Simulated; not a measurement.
## Field-gradient calculation of LiHS

System: LiHS (Pmc2₁, 24 atoms in the cell).
Method: DFT, PBE, plane-wave PAW, default files, scalar-relativistic, no spin polarisation.

It belongs to a series of runs on one base structure; here: core holes. Figures and captions count atoms from 1; the log counts them from 0 in places.

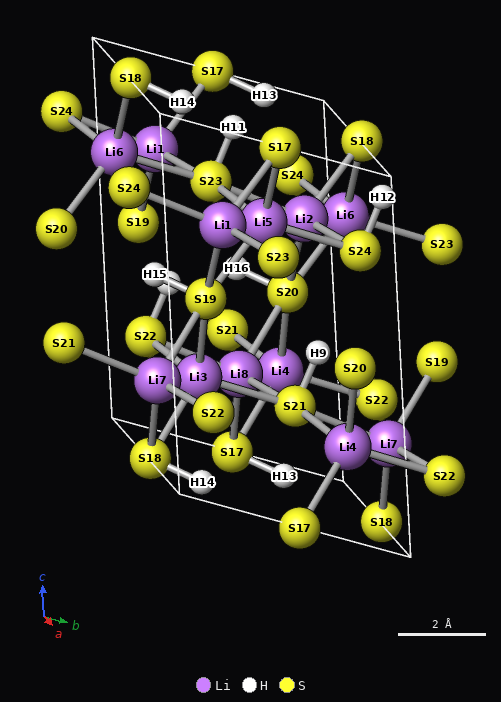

Figure 1. The input geometry (ball-and-stick view of the reduced cell, seen slightly off an axis; bonded neighbours outside the cell are drawn too; atoms are numbered from 1 in the order of the input).

### The input
```yaml
crystal:
  lattice:
    - [0.0, 3.93794, 7.83367]
    - [6.14925, 0.0, 7.83367]
    - [6.14925, 3.93794, 0.0]
  atoms:
    - { symbol: Li, position: [0.4986724549, 0.2495911007, 0.0001294612] }
    - { symbol: Li, position: [0.9986724549, 0.7495911007, 0.5001294612] }
    - { symbol: Li, position: [0.9995911007, 0.2486724549, 0.5016069832] }
    - { symbol: Li, position: [0.4995911007, 0.7486724549, 0.0016069832] }
    - { symbol: Li, position: [0.2483930168, 0.4998705388, 0.2504088993] }
    - { symbol: Li, position: [0.7483930168, 0.9998705388, 0.7504088993] }
    - { symbol: Li, position: [0.2498705388, 0.9983930168, 0.2513275451] }
    - { symbol: Li, position: [0.7498705388, 0.4983930168, 0.7513275451] }
    - { symbol: H, position: [0.7165668753, 0.7182557866, 0.2817442134] }
    - { symbol: H, position: [0.2165668753, 0.2182557866, 0.7817442134] }
    - { symbol: H, position: [0.4682557866, 0.4665668753, 0.5334331247] }
    - { symbol: H, position: [0.9682557866, 0.9665668753, 0.0334331247] }
    - { symbol: H, position: [0.3122833946, 0.6875742755, 0.8124257245] }
    - { symbol: H, position: [0.8122833946, 0.1875742755, 0.3124257245] }
    - { symbol: H, position: [0.4375742755, 0.0622833946, 0.4377166054] }
    - { symbol: H, position: [0.9375742755, 0.5622833946, 0.9377166054] }
    - { symbol: S, position: [0.4840222699, 0.5154844411, 0.9845155589] }
    - { symbol: S, position: [0.9840222699, 0.0154844411, 0.4845155589] }
    - { symbol: S, position: [0.2654844411, 0.2340222699, 0.2659777301] }
    - { symbol: S, position: [0.7654844411, 0.7340222699, 0.7659777301] }
    - { symbol: S, position: [0.6315164799, 0.630379366, 0.369620634] }
    - { symbol: S, position: [0.1315164799, 0.130379366, 0.869620634] }
    - { symbol: S, position: [0.380379366, 0.3815164799, 0.6184835201] }
    - { symbol: S, position: [0.880379366, 0.8815164799, 0.1184835201] }
kpoints:
  mp_grid: { grid: [3, 3, 3] }
scf:
  occupations: { method: fixed }
hamiltonian:
  xc: pbe
  pseudopotentials: { kind: paw }
output:
  forces: true
  efg:
    quadrupole_moments_barn: { Li: -0.0401, H: 0.00285783, S: -0.0694 }
    contact_densities: true
  core_levels: { shells: { S: "2p" }, counted_from: valence_top }
```

Launched with:
```bash
dft run input.yaml --threads 1 --pin off --max-ram 2560MiB --backend cpu --events-out ev --progress --plain --runs-dir out
```

### Output
```
Engine: dft, aarch64-unknown-linux-gnu
Pseudopotentials: kind: paw
Pseudopotential: Li, paw, valence charge 3, recommended cutoff 420 eV (normal), Li.paw
Pseudopotential: H, paw, valence charge 1, recommended cutoff 420 eV (normal), H.paw
Pseudopotential: S, paw, valence charge 6, recommended cutoff 420 eV (normal), S.paw
Functional definition: PBE
  parameter kappa = 0.804
  parameter beta = 0.06672455060314922
  exchange = pbe_x(kappa = kappa, mu = beta*pi^2/3)
  correlation = pbe_c(beta = beta)
Crystal: 24 atoms, lattice volume = 379.391 Å³
Basis set: ecut = 420 eV, 7419 PW (Γ), exchange–correlation on 120×144×100 points (8 copies of the dense FFT grid, shifted against one another)
Bands: 64, of which v1, the nominal top of the filled ones, is band 40 counted from 1 (39 counted from 0)
Symmetry: 8 space group operations
Space group: Pmc21 (ITA 26), of the structure as read, at distance tolerance 7.2e-5 Å
k-points: 8 of 27 (time reversal used)
Non-local potential: Li, projectors of the file, l = 0: 3, l = 1: 2, l = 2: 1
Non-local potential: H, projectors of the file, l = 0: 2, l = 1: 1
Non-local potential: S, projectors of the file, l = 0: 2, l = 1: 2, l = 2: 2
PAW form: soft (Blöchl's): semilocal exchange-correlation on the pseudo side does not see the compensation charge
PAW one-centre angular grid: Li, 110 points (default); XC on 64 Gauss nodes
PAW one-centre angular grid: H, 110 points (default); XC on 64 Gauss nodes
PAW one-centre angular grid: S, 110 points (default); XC on 64 Gauss nodes
Initial density: superposition of atomic densities (neutral atoms: chi_scale 0, normalization atom), corrected by the library's trained network
Initial wavefunctions: pseudopotential atomic-orbital guess
Functional: x = pbe(κ = 0.804, μ = 0.2195149727645171), c = pbe(β = 0.06672455060314922)
SCF iter   1: F=—  HF=-8999.627060 eV  |F-HF|=—  |Δ(HF+E_count)|=         —  Δρ=9.39e-4  dr2=1.25e-3  ethr=1.77e-3  ⟨swp⟩=4.4  Hψ=1847  notcnv=0  defer=163
preconditioner: auto → Resta (q_TF=auto, 2.105 Å⁻¹)  ε∞=2.9  [insulator: Δε(μ)=3.466 eV  Ē_g=11.206 eV  n_scr=58 (ndim 8)  ℏωp=15.3 eV  f_vac=0.013  ε∞_Penn≈2.9]
SCF iter   2: F=—  HF=-8999.621892 eV  |F-HF|=—  |Δ(HF+E_count)|=   5.17e-3  Δρ=5.02e-4  dr2=3.99e-4  ethr=1.57e-6  ⟨swp⟩=3.4  Hψ=980  notcnv=0  defer=175
SCF iter   3: F=—  HF=-8999.623071 eV  |F-HF|=—  |Δ(HF+E_count)|=   1.18e-3  Δρ=1.48e-4  dr2=6.38e-5  ethr=4.98e-7  ⟨swp⟩=2.0  Hψ=641  notcnv=0  defer=47
automatic band count: iteration 3 solves 48 bands in place of 64: the levels show a gap, and the empty bands left out lie too high to hold charge; the band table lists the bands solved (type scf.n_extra_bands for more)
SCF iter   4: F=—  HF=-8999.623133 eV  |F-HF|=—  |Δ(HF+E_count)|=   6.26e-5  Δρ=5.12e-5  dr2=1.09e-5  ethr=7.98e-8  ⟨swp⟩=2.1  Hψ=541  notcnv=0  defer=25
SCF iter   5: F=—  HF=-8999.623136 eV  |F-HF|=—  |Δ(HF+E_count)|=   2.13e-6  Δρ=7.74e-6  dr2=1.92e-7  ethr=1.37e-8  ⟨swp⟩=2.0  Hψ=560  notcnv=0  defer=28
SCF iter   6: F=-8999.623136 eV  HF=-8999.623136 eV  |F-HF|=1.04e-8  |Δ(HF+E_count)|=   3.37e-7  Δρ=2.79e-6  dr2=3.00e-8  ethr=1.25e-10  ⟨swp⟩=12.8  Hψ=1794  notcnv=0
SCF 1 converged in 6 iterations: F = -8999.623136 eV  dr2 = 3.00e-8
  greatest PAW one-centre occupation: 1.000 electrons in one spin orbital (limit 2), on the Li atom at site 5 (counted from 0), in its partial waves of l = 0
── core hole 1/2: 2p of S 16 ──
── 2p of S 16: 159.526 eV over the cell without the hole, in 9 iterations ──
── core hole 2/2: 2p of S 20 ──
── 2p of S 20: 159.517 eV over the cell without the hole, in 9 iterations ──
SCF converged after 6 iterations
Free energy (F): -8999.623136 eV
Harris-Foulkes:  -8999.623136 eV  (|F-HF|=1.04e-8)
Internal energy: -8999.623136 eV  (E = F + TS)
E sigma→0 (E₀):  -8999.623136 eV
Fermi energy:    0.973618 eV
--- Per-component energies (eV) ---
  E_band       = -920.777661
  E_kinetic    = 1140.253915
  E_local      = -2525.508841  (includes V_loc(G=0)·N_el)
  E_nonlocal   = -25.182380
  E_hartree    = 771.250153
  E_xc         = -937.112111
  E_vxc        = -905.506153  (∫ρ·V_xc dr)
  E_paw        = -4975.715942  (= ΣΔE_a)
  E_vpaw       = -147.329428  (= ΣTr[D̂ρ^β])
  E_aug_tail   = -0.009059  (compensation charges beyond the density's cutoff)
  E_ewald      = -2447.598871
  E_smearing   = -0.000000  (= −TS)
  E_closure    = -0.000000  (closes the sum)
  Σ components = -8999.623136   (vs F -8999.623136, Δ=0.00e0)
--- Forces (eV/Å), atoms counted from 1 ---
  atom   1  Li     0.00074623     0.00320123     0.00096525
  atom   2  Li     0.00074623     0.00320123     0.00096525
  atom   3  Li    -0.00074623    -0.00320123     0.00096525
  atom   4  Li    -0.00074623    -0.00320123     0.00096525
  atom   5  Li    -0.00074623     0.00320123     0.00096525
  atom   6  Li    -0.00074623     0.00320123     0.00096525
  atom   7  Li     0.00074623    -0.00320123     0.00096525
  atom   8  Li     0.00074623    -0.00320123     0.00096525
  atom   9  H      0.00000000    -0.00030932    -0.00486530
  atom  10  H      0.00000000    -0.00030932    -0.00486530
  atom  11  H      0.00000000     0.00030932    -0.00486530
  atom  12  H      0.00000000     0.00030932    -0.00486530
  atom  13  H      0.00000000    -0.00796208     0.00247037
  atom  14  H      0.00000000    -0.00796208     0.00247037
  atom  15  H     -0.00000000     0.00796208     0.00247037
  atom  16  H     -0.00000000     0.00796208     0.00247037
  atom  17  S     -0.00000000     0.00788530    -0.00350505
  atom  18  S     -0.00000000     0.00788530    -0.00350505
  atom  19  S      0.00000000    -0.00788530    -0.00350505
  atom  20  S      0.00000000    -0.00788530    -0.00350505
  atom  21  S      0.00000000     0.00745134     0.00401058
  atom  22  S      0.00000000     0.00745134     0.00401058
  atom  23  S      0.00000000    -0.00745134     0.00401058
  atom  24  S      0.00000000    -0.00745134     0.00401058
  max |Σ_I F_I| component: 1.64e-4 eV/Å
--- PAW observables at the nuclei: V_zz in 10²¹ V/m², potentials from the cell's mean, atoms counted from 1 ---
  atom   1  Li V_zz =    -0.026194   η = 0.7650   by run symmetry: allowed   C_q = +0.0254 MHz
            electrostatic potential = -163.906924 V   contact ρ = 94.445488 e/Å³
  atom   2  Li V_zz =    -0.026194   η = 0.7650   by run symmetry: allowed   C_q = +0.0254 MHz
            electrostatic potential = -163.906924 V   contact ρ = 94.445488 e/Å³
  atom   3  Li V_zz =    -0.026194   η = 0.7650   by run symmetry: allowed   C_q = +0.0254 MHz
            electrostatic potential = -163.906924 V   contact ρ = 94.445488 e/Å³
  atom   4  Li V_zz =    -0.026194   η = 0.7650   by run symmetry: allowed   C_q = +0.0254 MHz
            electrostatic potential = -163.906924 V   contact ρ = 94.445488 e/Å³
  atom   5  Li V_zz =    -0.026194   η = 0.7650   by run symmetry: allowed   C_q = +0.0254 MHz
            electrostatic potential = -163.906924 V   contact ρ = 94.445488 e/Å³
  atom   6  Li V_zz =    -0.026194   η = 0.7650   by run symmetry: allowed   C_q = +0.0254 MHz
            electrostatic potential = -163.906924 V   contact ρ = 94.445488 e/Å³
  atom   7  Li V_zz =    -0.026194   η = 0.7650   by run symmetry: allowed   C_q = +0.0254 MHz
            electrostatic potential = -163.906924 V   contact ρ = 94.445488 e/Å³
  atom   8  Li V_zz =    -0.026194   η = 0.7650   by run symmetry: allowed   C_q = +0.0254 MHz
            electrostatic potential = -163.906924 V   contact ρ = 94.445488 e/Å³
  atom   9  H  V_zz =    +2.162653   η = 0.0191   by run symmetry: allowed   C_q = +0.1494 MHz
            electrostatic potential = -34.745981 V   contact ρ = 2.820473 e/Å³
  atom  10  H  V_zz =    +2.162653   η = 0.0191   by run symmetry: allowed   C_q = +0.1494 MHz
            electrostatic potential = -34.745981 V   contact ρ = 2.820473 e/Å³
  atom  11  H  V_zz =    +2.162653   η = 0.0191   by run symmetry: allowed   C_q = +0.1494 MHz
            electrostatic potential = -34.745981 V   contact ρ = 2.820473 e/Å³
  atom  12  H  V_zz =    +2.162653   η = 0.0191   by run symmetry: allowed   C_q = +0.1494 MHz
            electrostatic potential = -34.745981 V   contact ρ = 2.820473 e/Å³
  atom  13  H  V_zz =    +2.170986   η = 0.0174   by run symmetry: allowed   C_q = +0.1500 MHz
            electrostatic potential = -34.748255 V   contact ρ = 2.822758 e/Å³
  atom  14  H  V_zz =    +2.170986   η = 0.0174   by run symmetry: allowed   C_q = +0.1500 MHz
            electrostatic potential = -34.748255 V   contact ρ = 2.822758 e/Å³
  atom  15  H  V_zz =    +2.170986   η = 0.0174   by run symmetry: allowed   C_q = +0.1500 MHz
            electrostatic potential = -34.748255 V   contact ρ = 2.822758 e/Å³
  atom  16  H  V_zz =    +2.170986   η = 0.0174   by run symmetry: allowed   C_q = +0.1500 MHz
            electrostatic potential = -34.748255 V   contact ρ = 2.822758 e/Å³
  atom  17  S  V_zz =   +17.731536   η = 0.1146   by run symmetry: allowed   C_q = -29.7550 MHz
            electrostatic potential = -1627.928580 V   contact ρ = 19764.405066 e/Å³
  atom  18  S  V_zz =   +17.731536   η = 0.1146   by run symmetry: allowed   C_q = -29.7550 MHz
            electrostatic potential = -1627.928580 V   contact ρ = 19764.405066 e/Å³
  atom  19  S  V_zz =   +17.731536   η = 0.1146   by run symmetry: allowed   C_q = -29.7550 MHz
            electrostatic potential = -1627.928580 V   contact ρ = 19764.405066 e/Å³
  atom  20  S  V_zz =   +17.731536   η = 0.1146   by run symmetry: allowed   C_q = -29.7550 MHz
            electrostatic potential = -1627.928580 V   contact ρ = 19764.405066 e/Å³
  atom  21  S  V_zz =   +17.684489   η = 0.1286   by run symmetry: allowed   C_q = -29.6761 MHz
            electrostatic potential = -1627.923389 V   contact ρ = 19764.449806 e/Å³
  atom  22  S  V_zz =   +17.684489   η = 0.1286   by run symmetry: allowed   C_q = -29.6761 MHz
            electrostatic potential = -1627.923389 V   contact ρ = 19764.449806 e/Å³
  atom  23  S  V_zz =   +17.684489   η = 0.1286   by run symmetry: allowed   C_q = -29.6761 MHz
            electrostatic potential = -1627.923389 V   contact ρ = 19764.449806 e/Å³
  atom  24  S  V_zz =   +17.684489   η = 0.1286   by run symmetry: allowed   C_q = -29.6761 MHz
            electrostatic potential = -1627.923389 V   contact ρ = 19764.449806 e/Å³
--- Band table (eV; the first three rows and the last of 8) ---
  k-point 0: bands = ["-43.2302", "-43.2298", "-43.2265", "-43.2265", "-43.2265", "-43.2265", "-43.2238", "-43.2235", "-11.2440", "-10.9086", "-10.8325", "-10.7164", "-10.7164", "-10.6478", "-10.6097", "-10.6097", "-4.0839", "-4.0019", "-4.0019", "-3.0316", "-3.0316", "-2.1634", "-2.1371", "-2.1036", "-1.3267", "-1.3133", "-1.3133", "-1.1226", "-0.3378", "-0.2885", "-0.2885", "-0.0280", "-0.0280", "0.1359", "0.2522", "0.2522", "0.3488", "0.3499", "0.5540", "0.9736", "4.4389", "4.7875", "5.0918", "6.1351", "6.2812", "6.9259", "6.9625", "6.9625"]
  k-point 1: bands = ["-43.2296", "-43.2293", "-43.2282", "-43.2281", "-43.2251", "-43.2249", "-43.2242", "-43.2239", "-11.1228", "-10.8704", "-10.8505", "-10.8002", "-10.7300", "-10.6911", "-10.6344", "-10.6284", "-3.9517", "-3.6592", "-3.6284", "-3.4346", "-2.7153", "-2.6202", "-2.6078", "-2.2889", "-1.2075", "-1.0834", "-0.8767", "-0.8548", "-0.7801", "-0.3095", "-0.2860", "-0.1638", "-0.0205", "0.0731", "0.0865", "0.2398", "0.2546", "0.3035", "0.3744", "0.7099", "5.0330", "5.7172", "5.9883", "6.0567", "6.6550", "6.6774", "6.7914", "6.7968"]
  k-point 2: bands = ["-43.2292", "-43.2292", "-43.2286", "-43.2282", "-43.2254", "-43.2251", "-43.2238", "-43.2238", "-11.1471", "-10.9417", "-10.8902", "-10.7392", "-10.7392", "-10.6626", "-10.5903", "-10.5903", "-4.1478", "-3.9949", "-3.9949", "-2.9903", "-2.9903", "-2.1518", "-2.1260", "-2.1019", "-1.5068", "-1.1952", "-1.1952", "-0.7173", "-0.2687", "-0.2687", "-0.1366", "-0.1366", "-0.1364", "0.1678", "0.1678", "0.2609", "0.3322", "0.3574", "0.3779", "0.5485", "4.7582", "4.9574", "4.9641", "6.2474", "6.2474", "6.3557", "6.6007", "6.6138"]
  k-point 7: bands = ["-43.2295", "-43.2295", "-43.2283", "-43.2280", "-43.2252", "-43.2249", "-43.2240", "-43.2240", "-10.9863", "-10.9863", "-10.9516", "-10.7555", "-10.7266", "-10.7266", "-10.6383", "-10.5566", "-3.9721", "-3.6674", "-3.4675", "-3.2152", "-3.2152", "-2.6644", "-2.6644", "-2.0437", "-1.1876", "-1.1283", "-0.7363", "-0.7363", "-0.6268", "-0.4736", "-0.4736", "-0.2682", "-0.0321", "-0.0321", "-0.0236", "0.0922", "0.4068", "0.5279", "0.5672", "0.5672", "5.0555", "5.8365", "5.8365", "6.4342", "6.4536", "6.4536", "6.5762", "6.8710"]
--- Core levels from the valence top, as differences alone (as output.core_levels.counted_from types it; a hole's nearest image at 7.3 Å) ---
  the holes have spin, beside a run without
  atom         alike  shell      binding/eV   shift/eV difference/eV images/eV   SCF
  S 16             4     2p               –     +0.000       159.526         –     9
  S 20             4     2p               –     -0.009       159.517         –     9
  the dataset of S with a 2p hole: scattering error 0.001 eV (0.001 eV in the local channel); free atom: scalar-relativistic, large and small components
  the two lines of S's 2p: 2p1/2 +0.804 eV and 2p3/2 -0.402 eV off its levels, 1 : 2 in strength
  the highest filled level without a hole stands at 0.9736 eV, at the point (0.0000, 0.0000, 0.0000)
  the images' leading term is +2.8382 eV over the dielectric constant and drops out of the shifts between sites that screen alike; how each hole's potential is aligned does not: type output.core_levels.eps_inf
```

### Key numbers

- outcome: converged
- space group (tolerance 0.01 Å): Pmc2₁ (26)
- electrons treated: 80
- free energy: −8999.6231 eV
- Fermi energy: 0.974 eV
- gap on the k-point mesh: 3.47 eV
- field gradient V_zz (10²¹ V/m²): Li −0.0262, Li −0.0262, Li −0.0262, Li −0.0262, Li −0.0262, Li −0.0262, Li −0.0262, Li −0.0262 (the first 8 of 24 sites)
- largest force (length of the vector): 0.009 eV/Å
- hardware: 1 thread of Arm Neoverse V1, 24 GiB of memory available, shared host
- wall time: 3.1 min
- peak memory: 0.9 GiB
